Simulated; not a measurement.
# CH₆MoN₂O₂: one molecule under many settings

How do the results and run time of CH₆MoN₂O₂ respond when the settings are drawn wide?

Program: an electronic-structure code, Gaussian basis. Level of theory: the settings change from run to run. These are calculated values, not measurements.

1 further run of the same task is left out (for a known fault of the program). Runs told in other sessions of the task aren't counted.

## Step 1: The relaxed structure

An earlier PBE0-D4 in a triple-zeta def2 set relaxation fixed the geometry. Mo takes a core potential in def2 sets; no spin-orbit term is included.

SMILES `C[N]=[Mo]([NH2])(=[O])[OH]`, 12 atoms, charge 0, spin multiplicity 1.

Atoms are counted from 1 here; the program's logs count them from 0.

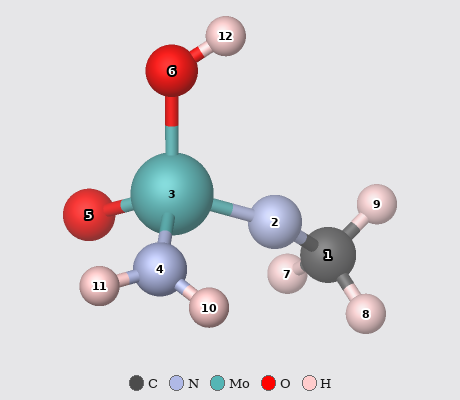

The structure; carbon dark grey, nitrogen light blue, molybdenum teal, oxygen red, hydrogen pink; atoms are numbered from 1 in the order of the file.

## Step 2: RPBE/def2-TZVPD

This run has D4 dispersion.

File in.yaml:

```yaml
crystal:
  periodic: [false, false, false]
  atoms:
    - {symbol: C, position_ang: [0.002585, -2.003073, -0.772487]}
    - {symbol: N, position_ang: [0.253113, -0.707009, -0.248256]}
    - {symbol: Mo, position_ang: [-0.149728, 0.966649, -0.097783]}
    - {symbol: N, position_ang: [-0.463952, 1.234449, 1.795000]}
    - {symbol: O, position_ang: [-1.538655, 1.325757, -0.983068]}
    - {symbol: O, position_ang: [1.296847, 2.022838, -0.715805]}
    - {symbol: H, position_ang: [-0.889298, -2.021678, -1.408611]}
    - {symbol: H, position_ang: [-0.139970, -2.713523, 0.048954]}
    - {symbol: H, position_ang: [0.861308, -2.346446, -1.359064]}
    - {symbol: H, position_ang: [-0.265789, 0.559928, 2.515909]}
    - {symbol: H, position_ang: [-1.053535, 1.978672, 2.137977]}
    - {symbol: H, position_ang: [2.164173, 1.648236, -0.878765]}
basis:
  gaussian: {orbitals: def2-TZVPD}
hamiltonian: {xc: {name: RPBE}, dispersion: d4}
```

Launch:

```console
dft run in.yaml --threads 4 --pin off --events-out ev --progress --plain --max-ram 11315MiB
```

Log:

```text
Functional definition: RPBE
  name "RPBE"
  cite "Hammer, Hansen & Nørskov, Phys. Rev. B 59, 7413 (1999) doi:10.1103/PhysRevB.59.7413"
  cite "Perdew, Burke & Ernzerhof, Phys. Rev. Lett. 77, 3865 (1996) doi:10.1103/PhysRevLett.77.3865"
  parameter kappa = 0.804
  parameter beta = 0.06672455060314922
  exchange = rpbe_x(kappa = kappa, mu = beta*pi^2/3)
  correlation = pbe_c(beta = beta)
1514 factors; their error is unknown
mean field evaluation 1: about -10040.9145 eV, gradient 1.4e2 eV
mean field evaluation 2: about -9764.0034 eV, gradient 3.7e2 eV
mean field evaluation 4: about -10061.2619 eV, gradient 8.8e1 eV
mean field evaluation 8: about -10074.3653 eV, gradient 4.9e0 eV
mean field evaluation 16: about -10074.3821 eV, gradient 3.1e-2 eV
mean field -10074.38213579 eV, -370.2267148288 hartree, gradient 7.8e-5 eV, S^2 0.000000; 0 other end points of the search recorded, 0 dependent functions left out
reference -10074.38220483 eV, -370.2267173659 hartree; 28, 28 occupied and 257, 257 virtual orbitals, 1514 factors
Total energy: -10075.37402834 eV, -370.2631662079 hartree
```

It took 3.6 s on 4 threads of Arm Neoverse V1, shared host; peak memory 0.42 GiB.

## Step 3: PBE0/def2-TZVPD

This run has a grid of angular degree 47, high accuracy.

Edit in.yaml of step 2 so:

```diff
@@ -16,3 +16,4 @@
 basis:
-  gaussian: {orbitals: def2-TZVPD}
-hamiltonian: {xc: {name: RPBE}, dispersion: d4}
+  gaussian: {orbitals: def2-TZVPD, final_grid: {core_spheres: 20, valence_spheres: 16, degree: 47}}
+hamiltonian: {xc: {name: PBE0}}
+accuracy: high
```

Launched as before.

Log:

```text
Functional definition: PBE0
  name "PBE0"
  cite "Adamo & Barone, J. Chem. Phys. 110, 6158 (1999) doi:10.1063/1.478522"
  cite "Perdew, Burke & Ernzerhof, Phys. Rev. Lett. 77, 3865 (1996) doi:10.1103/PhysRevLett.77.3865"
  parent pbe
  parameter a = 0.25
  parameter kappa = 0.804
  parameter beta = 0.06672455060314922
  exchange = (1 - a)*pbe_x(kappa = kappa, mu = beta*pi^2/3) + a*exact_x
  correlation = pbe_c(beta = beta)
4865 factors; integrals over basis functions are off by at most 1.3e-8 eV
mean field evaluation 1: about -10037.5988 eV, gradient 1.2e2 eV
mean field evaluation 2: about -9877.2390 eV, gradient 3.2e2 eV
mean field evaluation 4: about -10060.0414 eV, gradient 3.6e1 eV
mean field evaluation 8: about -10062.2818 eV, gradient 5.9e-1 eV
mean field evaluation 16: about -10062.4944 eV, gradient 4.4e-3 eV
mean field -10062.49435571 eV, -369.7898469687 hartree, gradient 5.0e-8 eV, S^2 0.000000; 0 other end points of the search recorded, 0 dependent functions left out
reference -10062.49436040 eV, -369.7898471412 hartree; 28, 28 occupied and 257, 257 virtual orbitals, 4865 factors
Total energy: -10062.49436040 eV, -369.7898471412 hartree
```

Wall time 22 s (4 threads of Arm Neoverse V1, shared host); peak memory 2.6 GiB.

## Step 4: B97/cc-pVTZ-DK

Options: high accuracy.

Edit in.yaml of step 3 so:

```diff
@@ -16,4 +16,5 @@
 basis:
-  gaussian: {orbitals: def2-TZVPD, final_grid: {core_spheres: 20, valence_spheres: 16, degree: 47}}
-hamiltonian: {xc: {name: PBE0}}
+  gaussian: {orbitals: cc-pVTZ-DK}
+hamiltonian: {xc: {name: B97}}
 accuracy: high
+output: {forces: true}
```

Same command.

Log:

```text
Functional definition: B97
  name "B97"
  cite "Becke, J. Chem. Phys. 107, 8554 (1997) doi:10.1063/1.475007"
  parameter cx = 0.1943
  parameter cx0 = 0.8094
  parameter cx1 = 0.5073
  parameter cx2 = 0.7481
  parameter css0 = 0.1737
  parameter css1 = 2.3487
  parameter css2 = -2.4868
  parameter cos0 = 0.9454
  parameter cos1 = 0.7471
  parameter cos2 = -4.5961
  exchange = spin_sum(e_x_unif_s*poly(b97_u_x, cx0, cx1, cx2)) + cx*exact_x
  correlation = spin_sum(e_c_pw_same_spin*poly(b97_u_same, css0, css1, css2))
      + integral(e_c_pw_opposite_spin*poly(b97_u_opposite, cos0, cos1, cos2))
5606 factors; integrals over basis functions are off by at most 2.9e-8 eV
mean field evaluation 1: about -118352.7285 eV, gradient 1.2e2 eV
mean field evaluation 2: about -118175.6180 eV, gradient 3.4e2 eV
mean field evaluation 4: about -118374.1404 eV, gradient 4.2e1 eV
mean field evaluation 8: about -118377.0900 eV, gradient 8.4e-1 eV
mean field evaluation 16: about -118377.2413 eV, gradient 5.4e-3 eV
mean field -118377.24130411 eV, -4350.2833789498 hartree, gradient 7.5e-8 eV, S^2 0.000000; 0 other end points of the search recorded, 0 dependent functions left out
the calculation of the forces begins
reference -118377.24130870 eV, -4350.2833791187 hartree; 42, 42 occupied and 269, 269 virtual orbitals, 5606 factors
Total energy: -118377.24130870 eV, -4350.2833791187 hartree
Relativity: scalar
Atom 0 at     0.002585    -2.003073    -0.772487 Å, force    -0.044591    -0.284550    -0.109476 eV/Å
Atom 1 at     0.253113    -0.707009    -0.248256 Å, force     0.172359    -0.122881     0.089834 eV/Å
Atom 2 at    -0.149728     0.966649    -0.097783 Å, force     0.049362     0.070150     0.039757 eV/Å
Atom 3 at    -0.463952     1.234449     1.795000 Å, force    -0.012323     0.059672     0.247999 eV/Å
Atom 4 at    -1.538655     1.325757    -0.983068 Å, force    -0.387389     0.114108    -0.250332 eV/Å
Atom 5 at     1.296847     2.022838    -0.715805 Å, force     0.245270     0.261660    -0.121842 eV/Å
Atom 6 at    -0.889298    -2.021678    -1.408611 Å, force    -0.026415    -0.016401    -0.024299 eV/Å
Atom 7 at    -0.139970    -2.713523     0.048954 Å, force    -0.008009    -0.036356     0.014833 eV/Å
Atom 8 at     0.861308    -2.346446    -1.359064 Å, force     0.018206    -0.024245    -0.022456 eV/Å
Atom 9 at    -0.265789     0.559928     2.515909 Å, force     0.002245    -0.039541     0.081600 eV/Å
Atom 10 at    -1.053535     1.978672     2.137977 Å, force    -0.049330     0.048884     0.055402 eV/Å
Atom 11 at     2.164173     1.648236    -0.878765 Å, force     0.040616    -0.030499    -0.001019 eV/Å
Dipole moment:     0.333742    -0.466525     0.396671 e Å
```

Wall time 92 s (4 threads of Arm Neoverse V1, shared host); peak memory 3.8 GiB.

Largest force 0.475 eV/Å, dipole 3.35 D.

## Step 5: PBE0/def2-mTZVPP

This run has D4 dispersion.

Edit in.yaml of step 4 so:

```diff
@@ -16,5 +16,4 @@
 basis:
-  gaussian: {orbitals: cc-pVTZ-DK}
-hamiltonian: {xc: {name: B97}}
-accuracy: high
+  gaussian: {orbitals: def2-mTZVPP}
+hamiltonian: {xc: {name: PBE0}, dispersion: d4}
 output: {forces: true}
```

The command is unchanged.

Log:

```text
Functional definition: PBE0
  name "PBE0"
  cite "Adamo & Barone, J. Chem. Phys. 110, 6158 (1999) doi:10.1063/1.478522"
  cite "Perdew, Burke & Ernzerhof, Phys. Rev. Lett. 77, 3865 (1996) doi:10.1103/PhysRevLett.77.3865"
  parent pbe
  parameter a = 0.25
  parameter kappa = 0.804
  parameter beta = 0.06672455060314922
  exchange = (1 - a)*pbe_x(kappa = kappa, mu = beta*pi^2/3) + a*exact_x
  correlation = pbe_c(beta = beta)
1520 factors; their error is unknown
mean field evaluation 1: about -10038.3837 eV, gradient 1.2e2 eV
mean field evaluation 2: about -9878.5311 eV, gradient 3.1e2 eV
mean field evaluation 4: about -10059.2060 eV, gradient 3.5e1 eV
mean field evaluation 8: about -10061.3018 eV, gradient 6.1e-1 eV
mean field evaluation 16: about -10061.3786 eV, gradient 1.3e-3 eV
mean field -10061.37858108 eV, -369.7488430074 hartree, gradient 2.0e-5 eV, S^2 0.000000; 0 other end points of the search recorded, 0 dependent functions left out
the calculation of the forces begins
reference -10061.37863877 eV, -369.7488451275 hartree; 28, 28 occupied and 150, 150 virtual orbitals, 1520 factors
Total energy: -10061.63130952 eV, -369.7581306064 hartree
Atom 0 at     0.002585    -2.003073    -0.772487 Å, force    -0.055748    -0.001048    -0.036517 eV/Å
Atom 1 at     0.253113    -0.707009    -0.248256 Å, force     0.232349    -0.683515    -0.011834 eV/Å
Atom 2 at    -0.149728     0.966649    -0.097783 Å, force     0.307650     0.111987     0.407869 eV/Å
Atom 3 at    -0.463952     1.234449     1.795000 Å, force    -0.033382     0.073323     0.332573 eV/Å
Atom 4 at    -1.538655     1.325757    -0.983068 Å, force    -0.812922     0.202630    -0.521027 eV/Å
Atom 5 at     1.296847     2.022838    -0.715805 Å, force     0.364841     0.367379    -0.195245 eV/Å
Atom 6 at    -0.889298    -2.021678    -1.408611 Å, force    -0.019178     0.000953    -0.013944 eV/Å
Atom 7 at    -0.139970    -2.713523     0.048954 Å, force     0.000987    -0.006369     0.020752 eV/Å
Atom 8 at     0.861308    -2.346446    -1.359064 Å, force     0.020515     0.002882    -0.004907 eV/Å
Atom 9 at    -0.265789     0.559928     2.515909 Å, force    -0.006182    -0.029057     0.013032 eV/Å
Atom 10 at    -1.053535     1.978672     2.137977 Å, force    -0.029097     0.008035     0.007318 eV/Å
Atom 11 at     2.164173     1.648236    -0.878765 Å, force     0.030166    -0.047200     0.001929 eV/Å
Dipole moment:     0.323754    -0.504263     0.390836 e Å
```

It took 3.5 s on 4 threads of Arm Neoverse V1, shared host; peak memory 0.48 GiB.

Largest force 0.987 eV/Å, dipole 3.44 D.

[end of part 1 of 2]
